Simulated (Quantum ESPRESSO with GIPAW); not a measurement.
# Reading a 27Al spectrum of AlH3

A crystal of composition AlH3 (one database entry, not always the ambient form) has the 27Al spectrum and parameters below, calculated by GIPAW (PBEsol; shifts against aqueous Al3+, scatter of the reference line 2 ppm; spans on the shift scale).

| line | δ_iso (ppm) | relative area | span (ppm) | skew |
| --- | --- | --- | --- | --- |
| A | 6.2 | 2 | 26.9 | -0.61 |
| B | -2.5 | 1 | 18.6 | -0.25 |

Q: What surrounds each Al site, and how symmetric is it?

The areas settle A and B, whose multiplicities are unique. The structure behind these values (space group Cmcm; other structures could give like values):

| line | surroundings | neighbours | bonds (Å) | site symmetry |
| --- | --- | --- | --- | --- |
| A | AlH6 | 6 | 1.72 to 1.73 | -1 |
| B | AlH6 | 6 | 1.72 to 1.73 | 2/m |

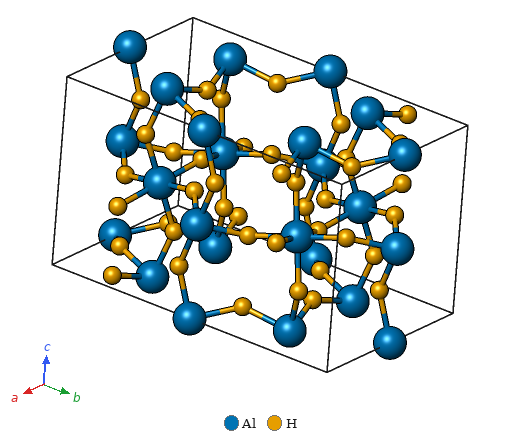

The structure (aluminium blue, hydrogen orange). Some periodic images of atoms are drawn too.

Wall times in the study that this comes from, which may hold more runs than are used here (PBEsol, AlH3, 24 atoms, k-mesh 4×4×4, cutoff 55 Ry), all on 4 MPI ranks of Arm Neoverse V2, shared host:

| program | run | wall time |
| --- | --- | --- |
| Quantum ESPRESSO's pw.x | SCF | 42 s |
| Quantum ESPRESSO's gipaw.x | NMR shieldings | 6.7 min |

Each time is that of one step. Some steps read the files of earlier runs, which need not all be listed here.

[Hosts, paths, dates, database ids (printed as entryN), source tags and the programs' standing remarks are cut or masked in the printed files.]

[This study's Quantum ESPRESSO runs used a patched development version (8.0dev).]
